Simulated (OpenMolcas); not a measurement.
**NH (imidogen), step by step**

We compute a series of 9 runs (ROHF/3-21G, CASSCF(6,5)/3-21G, CASPT2(6,5)/3-21G, CASPT2[IPEA 0](6,5)/3-21G, SC-NEVPT2(6,5)/3-21G, PC-NEVPT2(6,5)/3-21G, MC-PDFT[tPBE](6,5)/3-21G, MRCI(6,5)/3-21G, and more) of NH (imidogen). 

The results are computed with OpenMolcas 26.06.

**Experimental background.**

Q: What is the bond length?
A: The isotope-independent Born–Oppenheimer equilibrium distance is 103.606721 ± 0.000013 pm, derived from a Dunham analysis of rotational and ro-vibrational data for NH, ¹⁵NH, ND and ¹⁵ND [1].

Q: What are the rotational constants of ¹⁵ND?
A: Millimetre and submillimetre-wave spectroscopy of a discharge in ¹⁵N₂, D₂ and argon, in a cell cooled by liquid nitrogen, gives B₀ = 261083.4809 ± 0.0096 MHz and B₁ = 253597.797 ± 0.024 MHz, with 1σ statistical errors [1]. Zero-point motion places B₀ about 1.4 % below the equilibrium constant, as half the step from B₀ to B₁ shows.

Q: How large is the spin-spin splitting?
A: For ¹⁵ND in v = 0, the same spectra give the electron spin-spin parameter λ₀ = 27544.852 ± 0.022 MHz [1]; the zero-field splitting D is 2λ.

Q: What are the hyperfine constants?
A: In v = 0 of ¹⁵ND, the Fermi contact constants b_F are −26.519 ± 0.020 MHz for ¹⁵N and −10.062 ± 0.021 MHz for D, and the dipolar constants c are 95.154 ± 0.056 MHz and 14.236 ± 0.078 MHz [1]. The deuterium quadrupole coupling eQq is 0.271 ± 0.093 MHz [1], so its 1σ error is about a third of the value.

Q: Where does NH emit?
A: A peak at 336.0 nm in the optical emission of an Ar/H₂/N₂ hollow cathode discharge is attributed, with reference to earlier work, to the A ³Π–X ³Σ⁻ band [2]. It is the position of an emission band, not a vertical excitation energy.

Sources

[1] "The rotational spectrum of $^{15}$ND. Isotopic-independent Dunham-type analysis of the imidogen radical" (2018, arXiv:1811.02370)
[2] "Generation of Ammonia in a Pulsed Hollow Cathode Discharge Operated in an Ar/H2/N2 Gas Mixture Detected by Fourier Transform Infrared" (2024, doi:10.1021/acssuschemeng.4c08054)

The runs below aren't set against these values.

**1. The structure to begin with**

The species is NH (2 atoms), meant as a triplet with charge 0. SMILES: `[NH]`. The N1–H2 distance was set to 2.072 Å, away from the relaxed value.

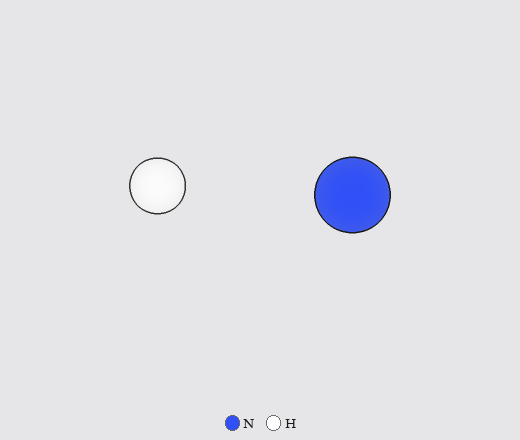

The structure, seen from a chosen angle (nitrogen blue, hydrogen white).

**2. A single-point energy at ROHF/3-21G (run 1)**

File step1.input:

```
>>> EXPORT MOLCAS_PRINT=2

&gateway
 baslib = $CurrDir
 coord
 2
 angstrom
 N        0.000000       0.000000      -1.036190
 H        0.000000       0.000000       1.036210
 basis = 3-21G
 group = NoSym

&seward

&scf
 uhf
 spin = 3
 prorbitals = 1 1

&rasscf
 fileorb = $Project.UnaOrb
 spin = 3
 nactel = 2 0 0
 inactive = 3
 ras2 = 2
 outorbitals = Canonical
 orblisting = Nothing
```

The basis set 3-21G is read from a file made from the Basis Set Exchange's data (not shown).

Started as:

```sh
export MOLCAS_MEM=1860
pymolcas step1.input > step1.log
```

Standard output:

```text
--- Start Module: gateway ---
[...]
--- Stop Module: gateway /rc=_RC_ALL_IS_WELL_ ---
[...]
      Basis functions           11
[...]
--- Start Module: scf ---
[...]
       Convergence after  14 Iterations
[...]
::    Total SCF energy                                -54.6030877124
[...]
      Total spin, S                                     1.2757114217
[...]
--- Stop Module: scf /rc=_RC_ALL_IS_WELL_ ---
[...]
--- Start Module: rasscf ---
[...]
      Number of active orbitals                  2
[...]
      Spin quantum number                      1.0
[...]
      Active orbitals                            2
[...]
      Number of CSFs                             1
[...]
      Number of root(s) required                 1
[...]
      Convergence after 10 iterations
[...]
      printout of CI-coefficients larger than  0.05 for root  1
      energy=     -54.486133
      conf/sym  11     Coeff  Weight
             1  uu   1.00000 1.00000
      Natural orbitals and occupation numbers for root  1
      sym 1:   1.000000   1.000000
      ************************************************************************************************************************
      *                                                    Final results                                                     *
[...]
::    RASSCF root number  1 Total energy:    -54.48613325
[...]
      Total electronic charge=    8.000000
      Total            charge=   -0.000000
[...]
      Dipole Moment (debye):
      Origin of the operator (angstrom)=    0.0000    0.0000   -0.8970
                   X= -1.1555E-14               Y= -9.1768E-14               Z=  1.2529E-01           Total=  1.2529E-01
      Quadrupole Moment (debye*angstrom):
[...]
--- Stop Module: rasscf /rc=_RC_ALL_IS_WELL_ ---
[...]
```

Wall time 6.6 s (1 thread of AMD EPYC 7R43 (Zen 3), shared host); peak memory 0.36 GiB.

**3. A single-point energy at CASSCF(6,5)/3-21G (run 2)**

File step2.inp:

```
&GATEWAY
  BASLIB
  $CurrDir
  COORD
  2
  angstrom
  N        0.000000       0.000000      -1.036190
  H        0.000000       0.000000       1.036210
  BASIS
  3-21G
  GROUP
  NoSym

&SEWARD

&RASSCF
  FILEORB
  $CurrDir/step1.RasOrb
  SPIN
  3
  NACTEL
  6 0 0
  INACTIVE
  1
  RAS2
  5
  ORBLISTING
  Nothing
```

The basis set 3-21G is read from a file made from the Basis Set Exchange's data (not shown).

Started as:

```sh
export MOLCAS_MEM=1860
pymolcas step2.inp > step2.log
```

Standard output:

```text
--- Start Module: gateway ---
[...]
--- Stop Module: gateway /rc=_RC_ALL_IS_WELL_ ---
--- Start Module: seward ---
[...]
      Basis functions           11
--- Stop Module: seward /rc=_RC_ALL_IS_WELL_ ---
[...]
--- Start Module: rasscf ---
[...]
      Number of active orbitals                  5
[...]
      Spin quantum number                      1.0
[...]
      Active orbitals                            5
[...]
      Number of CSFs                            45
[...]
      Number of root(s) required                 1
[...]
      Convergence after  7 iterations
[...]
      printout of CI-coefficients larger than  0.05 for root  1
      energy=     -54.609628
      conf/sym  11111     Coeff  Weight
             1  22uu0  -0.79947 0.63915
             8  2uduu   0.30079 0.09048
            14  2uudu  -0.17366 0.03016
            15  2uuud  -0.24539 0.06021
            30  20uu2   0.42369 0.17951
      Natural orbitals and occupation numbers for root  1
      sym 1:   1.999214   1.460019   1.000000   1.000000   0.540766
      ************************************************************************************************************************
      *                                                    Final results                                                     *
[...]
::    RASSCF root number  1 Total energy:    -54.60962764
[...]
      Total electronic charge=    8.000000
      Total            charge=   -0.000000
[...]
      Dipole Moment (debye):
      Origin of the operator (angstrom)=    0.0000    0.0000   -0.8970
                   X= -7.1782E-15               Y= -9.9409E-14               Z=  8.1834E-02           Total=  8.1834E-02
      Quadrupole Moment (debye*angstrom):
[...]
--- Stop Module: rasscf /rc=_RC_ALL_IS_WELL_ ---
[...]
```

Wall time 4.8 s (1 thread of AMD EPYC 7R43 (Zen 3), shared host); peak memory 0.36 GiB.

Runs 3 to 8 aren't shown in full; the table further down has their settings and results.

**4. A single-point energy at MRACPF(6,5)/3-21G (run 9)**

File step9.inp:

```
&GATEWAY
 BasLib = $CurrDir
 Coord
 2
 angstrom
 N        0.000000       0.000000      -1.036190
 H        0.000000       0.000000       1.036210
 Basis = 3-21G
 Group = NoSym

&SEWARD

&RASSCF
 FileOrb = $CurrDir/step2.RasOrb
 Spin = 3
 Nactel = 6 0 0
 Inactive = 1
 Ras2 = 5
 OrbListing = Nothing

&MOTRA
 LumOrb
 Frozen = 1

&GUGA
 Electrons = 6
 Spin = 3
 Inactive = 0
 Active = 5
 CIAll = 1

&MRCI
 ACPF
```

The basis set 3-21G is read from a file made from the Basis Set Exchange's data (not shown).

Started as:

```sh
export MOLCAS_MEM=1860
pymolcas step9.inp > step9.log
```

Standard output:

```text
--- Start Module: gateway ---
[...]
      Basis functions           11
[...]
      Number of active orbitals                  5
[...]
      Spin quantum number                      1.0
[...]
      Active orbitals                            5
[...]
      Number of CSFs                            45
[...]
      Number of root(s) required                 1
[...]
      Convergence after  4 iterations
[...]
      printout of CI-coefficients larger than  0.05 for root  1
      energy=     -54.609628
      conf/sym  11111     Coeff  Weight
             1  22uu0  -0.79947 0.63915
             8  2uduu   0.30079 0.09048
            14  2uudu  -0.17366 0.03016
            15  2uuud  -0.24539 0.06021
            30  20uu2   0.42369 0.17951
      Natural orbitals and occupation numbers for root  1
      sym 1:   1.999214   1.460019   1.000000   1.000000   0.540766
      ************************************************************************************************************************
      *                                                    Final results                                                     *
[...]
::    RASSCF root number  1 Total energy:    -54.60962764
[...]
      Dipole Moment (debye):
      Origin of the operator (angstrom)=    0.0000    0.0000   -0.8970
                   X= -9.2624E-15               Y= -9.9529E-14               Z=  8.1834E-02           Total=  8.1834E-02
      Quadrupole Moment (debye*angstrom):
[...]
--- Start Module: guga ---
[...]
       USE THE DEFAULT ACPF G-VALUE GFAC=  0.33333333333333331
[...]
    MR ACPF CALCULATION.
[...]
            REFERENCE CI ENERGY:   -54.60962764
[...]
        ACPF CORRELATION ENERGY:    -0.03518806
                    ACPF ENERGY:   -54.64481570
[...]
      Total electronic charge=    8.000000
      Total            charge=   -0.000000
[...]
  ACPF State   1     Total energy:    -54.64481570
[...]
```

Wall time 4.5 s (1 thread of AMD EPYC 7R43 (Zen 3), shared host); peak memory 0.37 GiB.

**5. The series**

```
run                      level   active rule  inactive  energy (Eh)  dipole moment (D) of the reference  wall time
  1                 ROHF/3-21G             –         –   -54.486133                                0.13      6.6 s
  2          CASSCF(6,5)/3-21G  full valence         1   -54.609628                                0.08      4.8 s
  3          CASPT2(6,5)/3-21G  full valence         1   -54.640599                                0.08      4.8 s
  4  CASPT2[IPEA 0](6,5)/3-21G  full valence         1   -54.641963                                0.08      4.8 s
  5       SC-NEVPT2(6,5)/3-21G  full valence         1   -54.635720                                0.08      4.8 s
  6       PC-NEVPT2(6,5)/3-21G  full valence         1   -54.635862                                0.08      4.5 s
  7   MC-PDFT[tPBE](6,5)/3-21G  full valence         1   -54.731667                                0.08      4.5 s
  8            MRCI(6,5)/3-21G  full valence         1   -54.644566                                0.08      4.8 s
  9          MRACPF(6,5)/3-21G  full valence         1   -54.644816                                0.08      4.5 s
```

**6. Results**

| quantity | value |
| --- | --- |
| run 9, MRACPF(6,5)/3-21G: total energy | -54.64482 Eh |
| run 9, MRACPF(6,5)/3-21G: dipole moment (CASSCF density) | 0.08 D |

Below the ROHF energy at the same shape and in the same basis (3-21G): CASSCF(6,5) -123.5 mEh; CASPT2(6,5) -154.5 mEh; CASPT2[IPEA 0](6,5) -155.8 mEh; SC-NEVPT2(6,5) -149.6 mEh; PC-NEVPT2(6,5) -149.7 mEh; MRCI(6,5) -158.4 mEh. Active-space methods hold only the correlation inside their space unless a perturbation or CI step follows. All runs together took 44 s, the longest 6.6 s.
